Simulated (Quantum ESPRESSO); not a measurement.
**Grüneisen parameters and expansion of ZrO2 (Fm-3m)**

Which modes of ZrO2 drive its thermal expansion?

Program: Quantum ESPRESSO 7.5. Level of theory: DFT LDA, scalar-relativistic, plane waves, PseudoDojo norm-conserving pseudopotentials. Results are calculated unless marked as measured.

The database entry behind the starting cell differs from later determinations by our own check (about 0.5 % short), so it need not match the best structure at ambient conditions.

**1. Starting point**

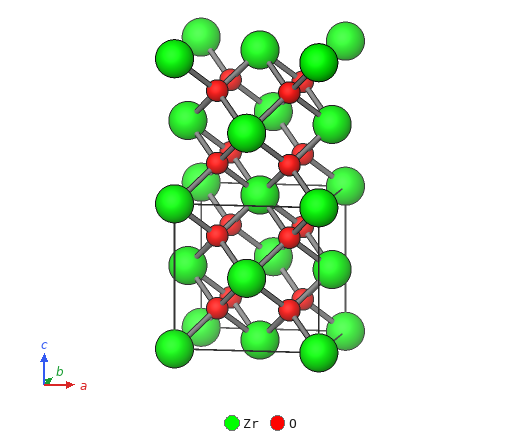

Start, viewed slightly off an axis; zirconium green, oxygen red. 1×1×2 cells are drawn. This picture shows the conventional cell, with its axes. Some periodic images of atoms are drawn too.

Coordinates:

```cif
data_structure
_symmetry_space_group_name_H-M 'P 1'
_symmetry_Int_Tables_number 1
_cell_length_a 3.5850
_cell_length_b 3.5850
_cell_length_c 3.5850
_cell_angle_alpha 60.000
_cell_angle_beta 60.000
_cell_angle_gamma 60.000
_cell_volume 32.58
loop_
_atom_site_label
_atom_site_type_symbol
_atom_site_fract_x
_atom_site_fract_y
_atom_site_fract_z
_atom_site_occupancy
Zr1 Zr 0.00000 0.00000 0.00000 1
O2 O 0.25000 0.25000 0.25000 1
O3 O 0.75000 0.75000 0.75000 1
```

**2. A first coarse run**

Before spending time, one coarse run tells the gap and the pressure of the starting cell.

Contents of probe.in:

```
&CONTROL
  calculation = 'scf'
  prefix      = 'x'
  outdir      = './tmp'
  pseudo_dir  = './pseudo'
  tprnfor     = .true.
  tstress     = .true.
  verbosity   = 'high'
/
&SYSTEM
  ibrav       = 0
  nat         = 3
  ntyp        = 2
  ecutwfc     = 84.0
  occupations = 'smearing'
  smearing    = 'gaussian'
  degauss     = 0.01
/
&ELECTRONS
  conv_thr         = 1.0d-07
  mixing_beta      = 0.7
  electron_maxstep = 100
/
ATOMIC_SPECIES
 Zr     91.2240  Zr.upf
 O      15.9990  O.upf
CELL_PARAMETERS angstrom
     0.000000000    2.535000000    2.535000000
     2.535000000    0.000000000    2.535000000
     2.535000000    2.535000000    0.000000000
ATOMIC_POSITIONS crystal
 Zr     0.000000000   0.000000000   0.000000000
 O      0.250000000   0.250000000   0.250000000
 O      0.750000000   0.750000000   0.750000000
K_POINTS automatic
 6 6 6 0 0 0
```

The run is started by

```sh
OMP_NUM_THREADS=1 mpirun -n 8 pw.x -nk 8 -in probe.in > probe.out
```

Log:

```text
Program PWSCF v.7.5

     This program is part of the open-source Quantum ESPRESSO suite
     for quantum simulation of materials; please cite
         "P. Giannozzi et al., J. Phys.:Condens. Matter 21 395502 (2009);
         "P. Giannozzi et al., J. Phys.:Condens. Matter 29 465901 (2017);
         "P. Giannozzi et al., J. Chem. Phys. 152 154105 (2020);
     in publications or presentations arising from this work. More details at

     Message from routine setup:
     using ibrav=0 with symmetry is DISCOURAGED, use correct ibrav instead

     G-vector sticks info
     --------------------
     sticks:   dense  smooth     PW     G-vecs:    dense   smooth      PW
     Sum        1069    1069    313                22995    22995    3695

     Using Slab Decomposition

     bravais-lattice index     =            0
     lattice parameter (alat)  =       6.7747  a.u.
     unit-cell volume          =     219.8672 (a.u.)^3
     number of atoms/cell      =            3
     number of atomic types    =            2
     number of electrons       =        24.00
     number of Kohn-Sham states=           16
     kinetic-energy cutoff     =      84.0000  Ry
     charge density cutoff     =     336.0000  Ry
     scf convergence threshold =      1.0E-07
     mixing beta               =       0.7000
     number of iterations used =            8  plain     mixing
     Exchange-correlation= SLA  PW   NOGX NOGC
                           (   1   4   0   0   0   0   0)

     celldm(1)=   6.774727  celldm(2)=   0.000000  celldm(3)=   0.000000
     celldm(4)=   0.000000  celldm(5)=   0.000000  celldm(6)=   0.000000

     crystal axes: (cart. coord. in units of alat)
               a(1) = (   0.000000   0.707107   0.707107 )
               a(2) = (   0.707107   0.000000   0.707107 )
               a(3) = (   0.707107   0.707107   0.000000 )

     reciprocal axes: (cart. coord. in units 2 pi/alat)
               b(1) = ( -0.707107  0.707107  0.707107 )
               b(2) = (  0.707107 -0.707107  0.707107 )
               b(3) = (  0.707107  0.707107 -0.707107 )

     PseudoPot. # 1 for Zr read from file:
     ./pseudo/Zr.upf
     Pseudo is Norm-conserving + core correction, Zval = 12.0
     Using radial grid of 1584 points,  6 beta functions with:
                l(1) =   0
                l(2) =   0
                l(3) =   1
                l(4) =   1
                l(5) =   2
                l(6) =   2

     PseudoPot. # 2 for O  read from file:
     ./pseudo/O.upf
     Pseudo is Norm-conserving + core correction, Zval =  6.0
     Using radial grid of  926 points,  5 beta functions with:
                l(1) =   0
                l(2) =   0
                l(3) =   1
                l(4) =   1
                l(5) =   2

     atomic species   valence    mass     pseudopotential
     Zr               12.00    91.22400     Zr( 1.00)
     O                 6.00    15.99900     O ( 1.00)

     48 Sym. Ops., with inversion, found

                                    s                        frac. trans.

      isym =  1     identity

 cryst.   s( 1) = (     1          0          0      )
                  (     0          1          0      )
                  (     0          0          1      )

 cart.    s( 1) = (  1.0000000 -0.0000000  0.0000000 )
                  ( -0.0000000  1.0000000  0.0000000 )
                  ( -0.0000000  0.0000000  1.0000000 )

      isym =  2     180 deg rotation - cart. axis [0,0,1]

 cryst.   s( 2) = (     0          1         -1      )
                  (     1          0         -1      )
                  (     0          0         -1      )

 cart.    s( 2) = ( -1.0000000  0.0000000  0.0000000 )
                  (  0.0000000 -1.0000000  0.0000000 )
                  (  0.0000000 -0.0000000  1.0000000 )

      isym =  3     180 deg rotation - cart. axis [0,1,0]

 cryst.   s( 3) = (     0         -1          1      )
                  (     0         -1          0      )
                  (     1         -1          0      )

 cart.    s( 3) = ( -1.0000000 -0.0000000 -0.0000000 )
                  (  0.0000000  1.0000000 -0.0000000 )
                  (  0.0000000  0.0000000 -1.0000000 )

      isym =  4     180 deg rotation - cart. axis [1,0,0]

 cryst.   s( 4) = (    -1          0          0      )
                  (    -1          0          1      )
                  (    -1          1          0      )

 cart.    s( 4) = (  1.0000000  0.0000000 -0.0000000 )
                  ( -0.0000000 -1.0000000 -0.0000000 )
                  ( -0.0000000 -0.0000000 -1.0000000 )

      isym =  5     180 deg rotation - cart. axis [1,1,0]

 cryst.   s( 5) = (    -1          0          1      )
[...]
cart.    s( 5) = ( -0.0000000  1.0000000 -0.0000000 )
[...]
isym =  6     180 deg rotation - cart. axis [1,-1,0]

 cryst.   s( 6) = (     0         -1          0      )
[...]
cart.    s( 6) = (  0.0000000 -1.0000000 -0.0000000 )
[...]
isym =  7      90 deg rotation - cart. axis [0,0,-1]

 cryst.   s( 7) = (     0          1          0      )
[...]
cart.    s( 7) = (  0.0000000  1.0000000  0.0000000 )
[...]
isym =  8      90 deg rotation - cart. axis [0,0,1]

 cryst.   s( 8) = (     1          0         -1      )
[...]
cart.    s( 8) = ( -0.0000000 -1.0000000  0.0000000 )
[...]
isym =  9     180 deg rotation - cart. axis [1,0,1]

 cryst.   s( 9) = (    -1          1          0      )
[...]
cart.    s( 9) = (  0.0000000  0.0000000  1.0000000 )
[...]
isym = 10     180 deg rotation - cart. axis [-1,0,1]

 cryst.   s(10) = (     0          0         -1      )
[...]
cart.    s(10) = ( -0.0000000  0.0000000 -1.0000000 )
[...]
isym = 11      90 deg rotation - cart. axis [0,1,0]

 cryst.   s(11) = (     0          0          1      )
[...]
cart.    s(11) = ( -0.0000000 -0.0000000  1.0000000 )
[...]
isym = 12      90 deg rotation - cart. axis [0,-1,0]

 cryst.   s(12) = (     1         -1          0      )
[...]
cart.    s(12) = (  0.0000000 -0.0000000 -1.0000000 )
[...]
isym = 13     180 deg rotation - cart. axis [0,1,1]

 cryst.   s(13) = (     1          0          0      )
[...]
cart.    s(13) = ( -1.0000000  0.0000000 -0.0000000 )
[...]
occupation numbers
     1.0000   1.0000   1.0000   1.0000   1.0000   1.0000   1.0000   1.0000
     1.0000   1.0000   1.0000   1.0000   0.0000   0.0000   0.0000   0.0000

          k =-0.3536-0.3536 0.3536 (  2884 PWs)   bands (ev):

   -35.7264 -14.3910 -13.7382 -13.7382  -4.8746  -3.5322   7.7303   7.7303
     9.4709   9.5333  10.3859  10.3859  16.0092  16.0092  18.2988  20.6406

     occupation numbers
     1.0000   1.0000   1.0000   1.0000   1.0000   1.0000   1.0000   1.0000
     1.0000   1.0000   1.0000   1.0000   0.0000   0.0000   0.0000   0.0000

          k = 0.2357 0.0000-0.0000 (  2842 PWs)   bands (ev):

[...]
occupation numbers
[...]
k = 0.3536 0.1179-0.1179 (  2863 PWs)   bands (ev):

[...]
occupation numbers
[...]
k =-0.2357-0.4714 0.4714 (  2859 PWs)   bands (ev):

[...]
occupation numbers
[...]
k =-0.1179-0.3536 0.3536 (  2861 PWs)   bands (ev):

[...]
occupation numbers
[...]
k = 0.0000-0.2357 0.2357 (  2848 PWs)   bands (ev):

[...]
occupation numbers
[...]
k = 0.4714 0.0000-0.0000 (  2854 PWs)   bands (ev):

[...]
occupation numbers
[...]
k =-0.1179-0.5893 0.5893 (  2856 PWs)   bands (ev):

[...]
occupation numbers
[...]
k =-0.0000-0.4714 0.4714 (  2858 PWs)   bands (ev):

[...]
occupation numbers
[...]
k =-0.7071 0.0000 0.0000 (  2874 PWs)   bands (ev):

[...]
occupation numbers
[...]
k =-0.2357-0.4714 0.7071 (  2862 PWs)   bands (ev):

[...]
occupation numbers
[...]
k =-0.1179-0.3536 0.5893 (  2870 PWs)   bands (ev):

   -35.7137 -14.2336 -14.0609 -13.8125  -4.2366  -3.9045   7.2540   7.6440
     9.0104   9.8052  10.9045  11.2840  16.2412  16.5404  18.4093  19.0260

     occupation numbers
     1.0000   1.0000   1.0000   1.0000   1.0000   1.0000   1.0000   1.0000
     1.0000   1.0000   1.0000   1.0000   0.0000   0.0000   0.0000   0.0000

          k =-0.7071 0.2357 0.0000 (  2860 PWs)   bands (ev):

   -35.7095 -14.3059 -14.0104 -13.8554  -4.2383  -3.8179   6.5652   7.9835
     9.2344  10.0570  10.6084  11.8995  16.2059  16.7267  18.2179  18.8498

     occupation numbers
     1.0000   1.0000   1.0000   1.0000   1.0000   1.0000   1.0000   1.0000
     1.0000   1.0000   1.0000   1.0000   0.0000   0.0000   0.0000   0.0000

     the Fermi energy is    13.5526 ev

!    total energy              =    -167.85904883 Ry
     estimated scf accuracy    <       0.00000001 Ry
     smearing contrib. (-TS)   =      -0.00000000 Ry
     internal energy E=F+TS    =    -167.85904883 Ry

     The total energy is F=E-TS. E is the sum of the following terms:
     one-electron contribution =     -22.09846634 Ry
     hartree contribution      =      26.52873984 Ry
     xc contribution           =     -36.62910445 Ry
     ewald contribution        =    -135.66021788 Ry

     convergence has been achieved in  11 iterations

     Forces acting on atoms (cartesian axes, Ry/au):

     atom    1 type  1   force =     0.00000000    0.00000000    0.00000000
     atom    2 type  2   force =     0.00000000   -0.00000000    0.00000000
     atom    3 type  2   force =    -0.00000000   -0.00000000    0.00000000
     The non-local contrib.  to forces
     atom    1 type  1   force =     0.00000000    0.00000000    0.00000000
     atom    2 type  2   force =     0.00000000    0.00000000   -0.00000000
     atom    3 type  2   force =    -0.00000000   -0.00000000    0.00000000
     The ionic contribution  to forces
     atom    1 type  1   force =     0.00000000    0.00000000    0.00000000
     atom    2 type  2   force =     0.00000000    0.00000000    0.00000000
     atom    3 type  2   force =    -0.00000000    0.00000000    0.00000000
     The local contribution  to forces
     atom    1 type  1   force =     0.00000000   -0.00000000   -0.00000000
     atom    2 type  2   force =    -0.00000000   -0.00000000   -0.00000000
     atom    3 type  2   force =    -0.00000000   -0.00000000   -0.00000000
     The core correction contribution to forces
     atom    1 type  1   force =    -0.00000000    0.00000000   -0.00000000
     atom    2 type  2   force =    -0.00000000   -0.00000000   -0.00000000
     atom    3 type  2   force =    -0.00000000   -0.00000000   -0.00000000
     The Hubbard contrib.    to forces
     atom    1 type  1   force =     0.00000000    0.00000000    0.00000000
     atom    2 type  2   force =     0.00000000    0.00000000    0.00000000
     atom    3 type  2   force =     0.00000000    0.00000000    0.00000000
     The SCF correction term to forces
     atom    1 type  1   force =    -0.00000000    0.00000000    0.00000000
     atom    2 type  2   force =     0.00000000   -0.00000000   -0.00000000
     atom    3 type  2   force =    -0.00000000    0.00000000    0.00000000

     Total force =     0.000000     Total SCF correction =     0.000000

     Computing stress (Cartesian axis) and pressure

          total   stress  (Ry/bohr**3)                   (kbar)     P=      -70.10
  -0.00047656  -0.00000000   0.00000000          -70.10       -0.00        0.00
  -0.00000000  -0.00047656   0.00000000           -0.00      -70.10        0.00
   0.00000000   0.00000000  -0.00047656            0.00        0.00      -70.10

     kinetic stress (kbar)  32608.14     -0.00     -0.00
                               -0.00  32608.14     -0.00
                                0.00     -0.00  32608.14

     local   stress (kbar)  -4903.10     -0.00     -0.00
                               -0.00  -4903.10     -0.00
                               -0.00     -0.00  -4903.10

     nonloc. stress (kbar)   3265.49      0.00      0.00
                                0.00   3265.49     -0.00
                                0.00      0.00   3265.49

     hartree stress (kbar)   5916.47     -0.00      0.00
                               -0.00   5916.47      0.00
                                0.00      0.00   5916.47

     exc-cor stress (kbar)    793.43      0.00      0.00
                                0.00    793.43      0.00
                                0.00      0.00    793.43

     corecor stress (kbar)  -7495.44     -0.00      0.00
                               -0.00  -7495.44      0.00
                                0.00      0.00  -7495.44

     ewald   stress (kbar) -30255.09      0.00     -0.00
                                0.00 -30255.09      0.00
                               -0.00      0.00 -30255.09

     hubbard stress (kbar)      0.00      0.00      0.00
                                0.00      0.00      0.00
                                0.00      0.00      0.00

     DFT-D   stress (kbar)      0.00      0.00      0.00
[...]
XDM     stress (kbar)      0.00      0.00      0.00
[...]
dft-nl  stress (kbar)      0.00      0.00      0.00
                                0.00      0.00      0.00
                                0.00      0.00      0.00

     TS-vdW  stress (kbar)      0.00      0.00      0.00
                                0.00      0.00      0.00
                                0.00      0.00      0.00

     MDB     stress (kbar)      0.00      0.00      0.00
                                0.00      0.00      0.00
                                0.00      0.00      0.00

     3D-RISM stress (kbar)      0.00      0.00      0.00
                                0.00      0.00      0.00
                                0.00      0.00      0.00

     Writing all to output data dir ./tmp/x.save/ :
     XML data file, charge density, pseudopotentials, collected wavefunctions

   JOB DONE.
```

It took 2.6 s on 8 MPI ranks of Arm Neoverse V1, shared host.

A gap read on the k-mesh alone can miss the band edges.

This step gave:

| Quantity | Value |
| --- | --- |
| volume per atom | 10.86 Å³ |
| pressure | -7.010 GPa |
| gap on the k-mesh | 3.286 eV |

The start is under -7.0 GPa at this level and looks like an insulator or semiconductor on this mesh.

(Continued in part 2 of 8.)

[Logs are printed without paths, hosts, clocks, repeated set-up lines and the standing remarks that a program may print on its own settings, such as how far it seeks lower states.]

[Hosts, paths, dates, database ids (printed as entryN), source tags and the programs' standing remarks are cut or masked in the printed files.]

[A step with changed settings may run another functional than the one named; its input shows which.]

[Of the runs on displaced cells, only some may be shown.]
